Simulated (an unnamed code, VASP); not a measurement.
# TePb: VASP beside the unnamed code

Aim: how closely do two programs agree when they are given the same cell, functional and k mesh?

Main program and level: unnamed code; plane waves, with VASP 6.6.1 beside it; band structure at LDA, band structure at PBE and band structure at PBE, spin-orbit coupling.

## Step 1: Set-up

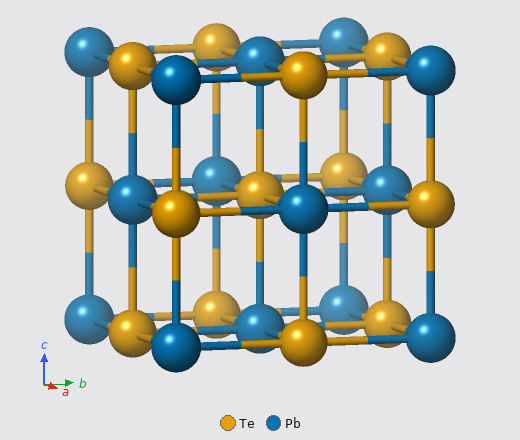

Start, viewed slightly off an axis; tellurium orange, lead blue. This picture shows the conventional cell, with its axes. Some periodic images of atoms are drawn too.

Structure file:

```cif
data_structure
_symmetry_space_group_name_H-M 'Fm-3m'
_symmetry_Int_Tables_number 225
_cell_length_a 6.4620
_cell_length_b 6.4620
_cell_length_c 6.4620
_cell_angle_alpha 90.000
_cell_angle_beta 90.000
_cell_angle_gamma 90.000
_cell_volume 269.84
loop_
_atom_site_label
_atom_site_type_symbol
_atom_site_symmetry_multiplicity
_atom_site_Wyckoff_symbol
_atom_site_fract_x
_atom_site_fract_y
_atom_site_fract_z
_atom_site_occupancy
Te1 Te 4 b 0.50000 0.00000 0.00000 1
Pb1 Pb 4 a 0.00000 0.00000 0.00000 1
```

## Step 2: unnamed code: band structure, LDA

The unnamed code runs on its default PAW (the set named soft_2) files.

The same path points are solved in both programs, so levels can be compared one by one.

The input, input.yaml:

```yaml
crystal:
  lattice:
    - [0.0, 3.231, 3.231]
    - [3.231, 0.0, 3.231]
    - [3.231, 3.231, 0.0]
  atoms:
    - { symbol: Te, position: [0.5, 0.5, 0.5] }
    - { symbol: Pb, position: [0.0, 0.0, 0.0] }
hamiltonian:
  xc: lda
  pseudopotentials: { kind: paw }
kpoints:
  mp_grid: { grid: [4, 4, 4] }
  band_path:
    path:
      - [0.0, 0.0, 0.0]
      - [0.16667, 0.0, 0.16667]
      - [0.33333, 0.0, 0.33333]
      - [0.5, 0.0, 0.5]
      - [0.5, 0.08333, 0.58333]
      - [0.5, 0.18333, 0.68333]
      - [0.5, 0.25, 0.75]
      - [0.45, 0.3, 0.75]
      - [0.40833, 0.34167, 0.75]
      - [0.35, 0.35, 0.7]
      - [0.225, 0.225, 0.45]
      - [0.075, 0.075, 0.15]
      - [0.03333, 0.03333, 0.03333]
      - [0.23333, 0.23333, 0.23333]
      - [0.4, 0.4, 0.4]
      - [0.5, 0.5, 0.5]
      - [0.51667, 0.46667, 0.51667]
      - [0.55833, 0.38333, 0.55833]
      - [0.60833, 0.28333, 0.60833]
      - [0.60833, 0.25, 0.64167]
      - [0.55833, 0.25, 0.69167]
      - [0.51667, 0.25, 0.73333]
      - [0.5, 0.3, 0.7]
      - [0.5, 0.38333, 0.61667]
      - [0.5, 0.48333, 0.51667]
      - [0.475, 0.475, 0.55]
      - [0.425, 0.425, 0.65]
      - [0.38333, 0.38333, 0.73333]
      - [0.59167, 0.18333, 0.59167]
      - [0.55, 0.1, 0.55]
      - [0.5, 0.0, 0.5]
    npoints: 1
scf:
  occupations: { method: gaussian, width: 0.02 }
  n_extra_bands: 7
output:
  forces: true
  stress: true
  eigenvalues: true
```

Started as:

```console
$ dft run input.yaml --threads 2 --pin off --max-ram 4608MiB --backend cpu --events-out ev --progress --plain --runs-dir out
```

Numbers of over 12 decimals in the logs are rounded to 6 here.

Output:

```text
scf.n_extra_bands = 7 over 15 filled bands (N_el = 30.0): the run solves 22 bands
Engine: dft, aarch64-unknown-linux-gnu
Pseudopotentials: kind: paw
Pseudopotential: Te, paw, valence charge 16, recommended cutoff 420 eV (normal), Te.paw
Pseudopotential: Pb, paw, valence charge 14, recommended cutoff 420 eV (normal), Pb.paw
Functional definition: SPW92
  exchange = slater_x
  correlation = pw_c
Crystal: 2 atoms, lattice volume = 67.459 Å³
Basis set: ecut = 420 eV, 1363 PW (Γ)
Bands: 22, of which v1, the nominal top of the filled ones, is band 15 counted from 1 (14 counted from 0)
Symmetry: 48 space group operations
Space group: Fm-3m (ITA 225), of the structure as read, at distance tolerance 4.1e-5 Å
k-points: 8 of 64
Non-local potential: Te, projectors of the file, l = 0: 2, l = 1: 2, l = 2: 2, l = 3: 2
Non-local potential: Pb, projectors of the file, l = 0: 2, l = 1: 2, l = 2: 2, l = 3: 2
PAW form: soft (Blöchl's): semilocal exchange-correlation on the pseudo side does not see the compensation charge
PAW frozen core: Te, regenerated for the run's functional, and the local potential with it (the file was generated under x = pbe(κ = 0.804, μ = 0.219515), c = pbe(β = 0.066725))
PAW frozen core: Pb, regenerated for the run's functional, and the local potential with it (the file was generated under x = pbe(κ = 0.804, μ = 0.219515), c = pbe(β = 0.066725))
PAW one-centre angular grid: Te, 590 points (default); XC on 64 Gauss nodes
PAW one-centre angular grid: Pb, 590 points (default); XC on 64 Gauss nodes
Initial density: superposition of atomic densities (neutral atoms: chi_scale 0, normalization atom), corrected by the library's trained network
Initial wavefunctions: pseudopotential atomic-orbital guess
Functional: x = slater, c = lda
SCF iter   1: F=—  HF=-18430.252257 eV  |F-HF|=—  |Δ(HF+E_count)|=         —  Δρ=4.29e-3  dr2=7.13e-3  ethr=1.77e-3  ⟨swp⟩=7.6  Hψ=969  notcnv=0
preconditioner: auto → none  [insulator: Δε(μ)=0.638 eV  Ē_g=16.893 eV  σ=0.020 eV  W_gap=1.00  n_scr=14 (ndim 8)  ℏωp=20.2 eV  f_vac=0.014  D(μ)=0.00/eV (n_scr^D=0)  ε∞_Penn≈2.4]
SCF iter   2: F=—  HF=-18430.248136 eV  |F-HF|=—  |Δ(HF+E_count)|=   4.12e-3  Δρ=1.79e-3  dr2=1.04e-3  ethr=2.38e-5  ⟨swp⟩=2.6  Hψ=376  notcnv=0  defer=17
SCF iter   3: F=—  HF=-18430.248007 eV  |F-HF|=—  |Δ(HF+E_count)|=   1.30e-4  Δρ=4.76e-4  dr2=3.02e-4  ethr=3.48e-6  ⟨swp⟩=2.0  Hψ=275  notcnv=0  defer=17
SCF iter   4: F=—  HF=-18430.247915 eV  |F-HF|=—  |Δ(HF+E_count)|=   9.15e-5  Δρ=1.58e-4  dr2=1.06e-5  ethr=1.01e-6  ⟨swp⟩=2.4  Hψ=211  notcnv=0  defer=17
SCF iter   5: F=—  HF=-18430.247912 eV  |F-HF|=—  |Δ(HF+E_count)|=   2.90e-6  Δρ=2.79e-5  dr2=6.15e-7  ethr=3.54e-8  ⟨swp⟩=2.2  Hψ=272  notcnv=0  defer=17
SCF iter   6: F=-18430.247912 eV  HF=-18430.247912 eV  |F-HF|=2.34e-9  |Δ(HF+E_count)|=   3.33e-7  Δρ=5.36e-6  dr2=1.59e-8  ethr=3.33e-10  ⟨swp⟩=9.2  Hψ=949  notcnv=0
SCF 1 converged in 6 iterations: F = -18430.247912 eV  dr2 = 1.59e-8
  greatest PAW one-centre occupation: 0.999 electrons in one spin orbital (limit 2), on the Te atom at site 0 (counted from 0), in its partial waves of l = 2
NSCF: frozen V_eff on 31 k-points
SCF converged after 6 iterations
Free energy (F): -18430.247912 eV
Harris-Foulkes:  -18430.247912 eV  (|F-HF|=2.34e-9)
Internal energy: -18430.247912 eV  (E = F + TS)
E sigma→0 (E₀):  -18430.247912 eV
Fermi energy:    8.663625 eV
--- Per-component energies (eV) ---
  E_band       = -325.193784
  E_kinetic    = 469.850127
  E_local      = -2396.332918  (includes V_loc(G=0)·N_el)
  E_nonlocal   = 49.381648
  E_hartree    = 1253.761159
  E_xc         = -343.337526
  E_vxc        = -238.733598  (∫ρ·V_xc dr)
  E_paw        = -14611.252023  (= ΣΔE_a)
  E_vpaw       = -716.884217  (= ΣTr[D̂ρ^β])
  E_aug_tail   = -0.000162  (compensation charges beyond the density's cutoff)
  E_ewald      = -2852.919164
  E_core_change = 0.600948  (= ΣΔE_core)
  E_smearing   = -0.000000  (= −TS)
  E_closure    = 0.000000  (closes the sum)
  Σ components = -18430.247912   (vs F -18430.247912, Δ=0.00e0)
--- Forces (eV/Å), atoms counted from 1 ---
  atom   1  Te     0.00000000    -0.00000000     0.00000000
  atom   2  Pb    -0.00000000     0.00000000     0.00000000
  max |Σ_I F_I| component: 3.45e-29 eV/Å
--- Stress (GPa, compression-positive) ---
       -1.712328      -0.000000      -0.000000
        0.000000      -1.712328      -0.000000
        0.000000      -0.000000      -1.712328
  P = ⅓ Tr σ = -1.7123 GPa (-17.123 kbar)
--- Band table (eV; the first three rows and the last of 8) ---
  k-point 0: bands = [... 11 lower, 2.6128, 7.0221, 7.0221, 7.0221, 12.3471, 12.3471, 12.3471, 14.2028, ... 3 higher]
  k-point 1: bands = [... 11 lower, 1.2401, 7.1909, 7.1909, 7.6792, 10.3969, 10.7556, 10.7556, 14.2852, ... 3 higher]
  k-point 2: bands = [... 11 lower, -0.3077, 7.4990, 7.4990, 8.3383, 8.9889, 9.5722, 9.5722, 16.6582, ... 3 higher]
  k-point 7: bands = [... 11 lower, 0.2820, 4.5713, 4.5713, 8.0125, 9.9457, 13.5424, 13.5424, 15.1448, ... 3 higher]
```

Wall time 2.1 s (2 threads of Arm Neoverse N1, shared host); peak memory 0.29 GiB; 3.6 s of CPU time.

Reading the cycles: dr2 is the Hartree energy of the density residual (eV), the measure of convergence; HF is the Harris–Foulkes estimate of the energy, which meets the free energy F at convergence.

## Step 3: VASP: band structure, LDA

The same cell, functional (in two slightly different forms), mesh and smearing now go to VASP, with its own data sets and cutoff.

Lines of VASP's logs that name or quote its potential files are left out.

The input, INCAR:

```
SYSTEM = TePb
PREC = Accurate
ENCUT = 400
EDIFF = 1E-06
NELM = 100
ISMEAR = 0
SIGMA = 0.02
LREAL = .FALSE.
ALGO = Normal
GGA = CA
NBANDS = 22
LORBIT = 11
LWAVE = .FALSE.
LCHARG = .FALSE.
KPAR = 4
```

The input, POSCAR:

```
TePb
1.0
    0.0000000000      3.2310000000      3.2310000000
    3.2310000000      0.0000000000      3.2310000000
    3.2310000000      3.2310000000      0.0000000000
Te Pb
1 1
Direct
    0.5000000000      0.5000000000      0.5000000000
    0.0000000000      0.0000000000      0.0000000000
```

The input, KPOINTS:

```
Automatic mesh
0
Gamma
4 4 4
0 0 0
```

The input, KPOINTS_OPT:

```
Line mode
16
Line-mode
Reciprocal
  0.00000000   0.00000000   0.00000000 GAMMA
  0.50000000   0.00000000   0.50000000 X

  0.50000000   0.00000000   0.50000000 X
  0.50000000   0.25000000   0.75000000 W

  0.50000000   0.25000000   0.75000000 W
  0.37500000   0.37500000   0.75000000 K

  0.37500000   0.37500000   0.75000000 K
  0.00000000   0.00000000   0.00000000 GAMMA

  0.00000000   0.00000000   0.00000000 GAMMA
  0.50000000   0.50000000   0.50000000 L

  0.50000000   0.50000000   0.50000000 L
  0.62500000   0.25000000   0.62500000 U

  0.62500000   0.25000000   0.62500000 U
  0.50000000   0.25000000   0.75000000 W

  0.50000000   0.25000000   0.75000000 W
  0.50000000   0.50000000   0.50000000 L

  0.50000000   0.50000000   0.50000000 L
  0.37500000   0.37500000   0.75000000 K

  0.62500000   0.25000000   0.62500000 U
  0.50000000   0.00000000   0.50000000 X
```

Potentials, in the order of the species: Te and Pb_d (PBE family, release 64).

Started as:

```console
$ mpirun -np 4 vasp_std
```

Output:

```text
[banner, memory and clock lines left out]
running    4 mpi-ranks, on    1 nodes
 distrk:  each k-point on    1 cores,    4 groups
 distr:  one band on    1 cores,    1 groups

 POSCAR found type information on POSCAR TePb
 POSCAR found :  2 types and       2 ions
|                                                                             |
|               ----> ADVICE to this user running VASP <----                  |
|                                                                             |
|     You enforced a specific xc type in the INCAR file but a different       |
|     [... a line on the potential file left out ...]
|     I HOPE YOU KNOW WHAT YOU ARE DOING!                                     |
|                                                                             |

 LDA part: xc-table for (Slater(with rela. corr.)+CA(PZ))
 , standard interpolation
 POSCAR, INCAR and KPOINTS ok, starting setup
 FFT: planning ... GRIDC
 FFT: planning ... GRID_SOFT
 FFT: planning ... GRID
 WAVECAR not read
 entering main loop
       N       E                     dE             d eps       ncg     rms          rms(c)
DAV:   1     0.144520114473E+03    0.14452E+03   -0.75081E+03   352   0.699E+02
DAV:   2     0.135743127946E+01   -0.14316E+03   -0.13698E+03   358   0.232E+02
DAV:   3    -0.866257170382E+01   -0.10020E+02   -0.99617E+01   452   0.672E+01
DAV:   4    -0.893667600660E+01   -0.27410E+00   -0.27391E+00   432   0.118E+01
DAV:   5    -0.895143624305E+01   -0.14760E-01   -0.14759E-01   502   0.262E+00    0.325E+00
DAV:   6    -0.880403841074E+01    0.14740E+00   -0.27574E-01   514   0.408E+00    0.200E+00
DAV:   7    -0.879641943897E+01    0.76190E-02   -0.70370E-02   490   0.144E+00    0.940E-01
DAV:   8    -0.879609788161E+01    0.32156E-03   -0.77935E-03   448   0.693E-01    0.169E-01
DAV:   9    -0.879588249009E+01    0.21539E-03   -0.12978E-03   538   0.279E-01    0.474E-02
DAV:  10    -0.879588776380E+01   -0.52737E-05   -0.82971E-05   440   0.631E-02    0.229E-02
DAV:  11    -0.879588557625E+01    0.21875E-05   -0.18479E-05   496   0.343E-02    0.908E-03
DAV:  12    -0.879588563422E+01   -0.57966E-07   -0.12230E-06   346   0.705E-03
   1 F= -.87958856E+01 E0= -.87958856E+01  d E =-.150308E-36
 Start KPOINTS_OPT (optional k-point list driver)
k-point batch [1-8\160]
       N       E                     dE             ncg
DAV:   1     0.566540356573E+03   -0.18721E+03      352
DAV:   2    -0.742046282734E+03   -0.13086E+04      394
DAV:   3    -0.826702398536E+03   -0.84656E+02      406
DAV:   4    -0.828895533983E+03   -0.21931E+01      432
DAV:   5    -0.829009219167E+03   -0.11369E+00      520
DAV:   6    -0.829012571012E+03   -0.33518E-02      488
DAV:   7    -0.829012610220E+03   -0.39208E-04      512
DAV:   8    -0.829012610535E+03   -0.31483E-06      300
[...]
k-point batch [153-160\160]
       N       E                     dE             ncg
DAV:   1     0.358401086669E+03   -0.40046E+04      352
DAV:   2    -0.830856161115E+03   -0.11893E+04      370
DAV:   3    -0.917271444597E+03   -0.86415E+02      494
DAV:   4    -0.919523437716E+03   -0.22520E+01      432
DAV:   5    -0.919639550693E+03   -0.11611E+00      482
DAV:   6    -0.919642879938E+03   -0.33292E-02      478
DAV:   7    -0.919642910681E+03   -0.30743E-04      544
DAV:   8    -0.919642911085E+03   -0.40401E-06      400
```

From OUTCAR (step 3):

```text
ion  position               nearest neighbor table
   1  0.500  0.500  0.500-   2 3.23   2 3.23   2 3.23   2 3.23   2 3.23   2 3.23
   2  0.000  0.000  0.000-   1 3.23   1 3.23   1 3.23   1 3.23   1 3.23   1 3.23

  LATTYP: Found a face centered cubic cell.
 ALAT       =     6.4620000000

 Subroutine GETGRP returns: Found 48 space group operations
 (whereof 48 operations were pure point group operations)

The static configuration has the point symmetry O_h .

 Found      8 irreducible k-points:

   k-points           NKPTS =      8   k-points in BZ     NKDIM =      8   number of bands    NBANDS=     22

   dimension x,y,z NGX =    30 NGY =   30 NGZ =   30
   dimension x,y,z NGXF=    60 NGYF=   60 NGZF=   60

   ENCUT  =  400.0 eV  29.40 Ry    5.42 a.u.   7.45  7.45  7.45*2*pi/ulx,y,z

   NELECT =      20.0000    total number of electrons

 k-points in reciprocal lattice and weights: Automatic mesh
   0.00000000  0.00000000  0.00000000       0.016
   0.25000000  0.00000000  0.00000000       0.125
   0.50000000  0.00000000  0.00000000       0.062
   0.25000000  0.25000000  0.00000000       0.094
   0.50000000  0.25000000  0.00000000       0.375
  -0.25000000  0.25000000  0.00000000       0.188
   0.50000000  0.50000000  0.00000000       0.047
  -0.25000000  0.50000000  0.25000000       0.094

 average (electrostatic) potential at core
       1 -88.1054       2 -91.6095

 E-fermi :   5.4977

 k-point     1 :       0.0000    0.0000    0.0000
  band No.  band energies     occupation
    ...
      6      -6.7340      2.00000
      7      -0.3522      2.00000
      8       3.9789      2.00000
      9       3.9789      2.00000
     10       3.9789      2.00000
     11       9.3130      0.00000
     12       9.3130      0.00000
     13       9.3130      0.00000
     14      11.1213      0.00000
     15      11.1213      0.00000
    ...

 k-point     2 :       0.2500    0.0000    0.0000
  band No.  band energies     occupation
    ...
      6      -6.2125      2.00000
      7      -1.7535      2.00000
      8       4.1487      2.00000
      9       4.1487      2.00000
     10       4.6542      2.00000
     11       7.3658      0.00000
     12       7.7099      0.00000
     13       7.7099      0.00000
     14      11.2245      0.00000
     15      12.2132      0.00000
    ...

 k-point     3 :       0.5000    0.0000    0.0000
  band No.  band energies     occupation
    ...
      6      -5.2874      2.00000
      7      -3.3305      2.00000
      8       4.4596      2.00000
      9       4.4596      2.00000
     10       5.3216      2.00000
     11       5.9567      0.00000
     12       6.5211      0.00000
     13       6.5211      0.00000
     14      13.6262      0.00000
     15      14.5194      0.00000
    ...

  Total       -0.6514520     -0.6514520     -0.6514520     -0.0000000     -0.0000000      0.0000000
  in kB      -15.4722020    -15.4722020    -15.4722020     -0.0000000     -0.0000000      0.0000000
  external PRESSURE =     -15.4722020 kB  Pullay stress =       0.0000000 kB

  energy-cutoff  :      400.00
  volume of cell :       67.46
      direct lattice vectors                 reciprocal lattice vectors
     0.000000000  3.231000000  3.231000000    -0.154750851  0.154750851  0.154750851
     3.231000000  0.000000000  3.231000000     0.154750851 -0.154750851  0.154750851
     3.231000000  3.231000000  0.000000000     0.154750851  0.154750851 -0.154750851

 POSITION                                       TOTAL-FORCE (eV/Angst)
 -----------------------------------------------------------------------------------
      3.23100      3.23100      3.23100        -0.000000      0.000000     -0.000000
      0.00000      0.00000      0.00000         0.000000     -0.000000      0.000000
 -----------------------------------------------------------------------------------
    total drift:                               -0.000000      0.000000      0.000000

  FREE ENERGIE OF THE ION-ELECTRON SYSTEM (eV)
  ---------------------------------------------------
  free  energy   TOTEN  =        -8.7958856342 eV

  energy  without entropy=       -8.7958856342  energy(sigma->0) =       -8.79588563

 total charge
# of ion       s       p       d       tot
------------------------------------------
    1        1.386   1.983   0.018   3.387
    2        1.445   0.590   9.832  11.866
--------------------------------------------------
tot          2.830   2.573   9.850  15.253

[... 3 further parts left out ...]
```

The run ends at a pressure of -1.55 GPa.

## Step 4: Differences

Known differences besides the PAW data sets themselves: the two LDA forms differ slightly; the data sets hold 30 valence electrons in the unnamed code (default PAW (the set named soft_2) files) and 20 in VASP; the cutoff is 420 eV in the unnamed code and 400 eV in VASP; the unnamed code makes its cores anew for this functional, VASP keeps those of its PBE data sets. Total energies have different zeros and are not compared.

Both answers:

| quantity | unnamed code | VASP | difference |
| --- | --- | --- | --- |
| pressure (GPa) | -1.71 | -1.55 | -0.17 |
| gap over the path points (eV) | 0.651 | 0.635 | +0.015 |

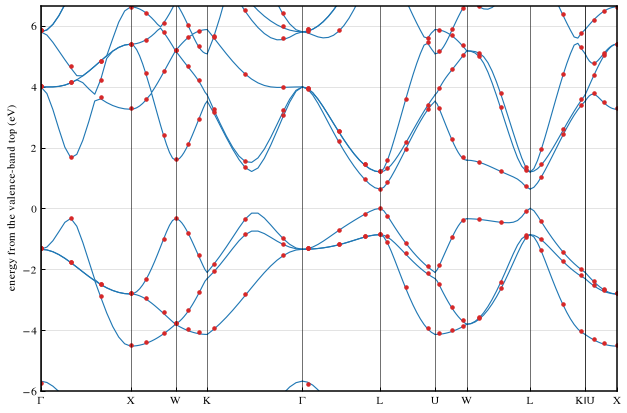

Bands from VASP (lines) and levels from the unnamed code (dots). Dots without a line are higher empty bands that the VASP plot leaves out.

Levels at points of the path, from each program's valence-band top (eV; 4 filled, then empty):

| k (reciprocal lattice) | unnamed code | VASP |
| --- | --- | --- |
| 0.000 0.000 0.000 | -5.73 -1.32 -1.32 -1.32 4.01 4.01 4.01 | -5.67 -1.34 -1.34 -1.34 3.99 3.99 3.99 |
| 0.167 0.000 0.167 | -6.47 -1.75 -1.75 -0.32 1.68 4.14 4.14 | -6.43 -1.78 -1.78 -0.33 1.66 4.12 4.12 |
| 0.333 0.000 0.333 | -7.26 -2.88 -2.47 -2.47 3.65 4.24 4.86 | -7.24 -2.91 -2.50 -2.50 3.60 4.23 4.85 |
| 0.500 0.000 0.500 | -7.38 -4.48 -2.78 -2.78 3.31 5.40 5.40 | -7.37 -4.52 -2.81 -2.81 3.26 5.39 5.39 |
| 0.500 0.083 0.583 | -7.57 -4.40 -2.94 -2.33 3.60 4.46 5.54 | -7.56 -4.44 -2.97 -2.36 3.55 4.45 5.53 |
| 0.500 0.183 0.683 | -7.95 -4.08 -3.41 -0.99 2.42 4.51 5.80 | -7.95 -4.12 -3.45 -1.01 2.40 4.47 5.79 |
| 0.500 0.250 0.750 | -8.06 -3.77 -3.77 -0.33 1.61 5.20 5.20 | -8.06 -3.81 -3.81 -0.34 1.58 5.18 5.18 |
| 0.450 0.300 0.750 | -8.04 -3.98 -3.34 -0.80 2.12 4.67 5.63 | -8.04 -4.02 -3.38 -0.82 2.10 4.64 5.61 |
| 0.408 0.342 0.750 | -8.04 -4.08 -2.76 -1.54 2.94 4.20 5.34 | -8.04 -4.12 -2.79 -1.57 2.93 4.18 5.31 |
| 0.350 0.350 0.700 | -8.17 -3.94 -2.06 -1.82 3.15 3.28 5.62 | -8.17 -3.98 -2.09 -1.84 3.15 3.26 5.61 |

Among the levels compared (up to four filled and three empty ones at each point), filled levels agree within 52 meV and empty ones within 51 meV.

(Part 1 of 2 ends here.)

[Lines on the potential files, build, host, timing and source positions are cut from VASP's logs without a mark.]

[Logs are printed without paths, hosts, clocks, repeated set-up lines and the standing remarks that a program may print on its own settings, such as how far it seeks lower states.]

[Hosts, paths, dates, database ids (printed as entryN), source tags and the programs' standing remarks are cut or masked in the printed files.]
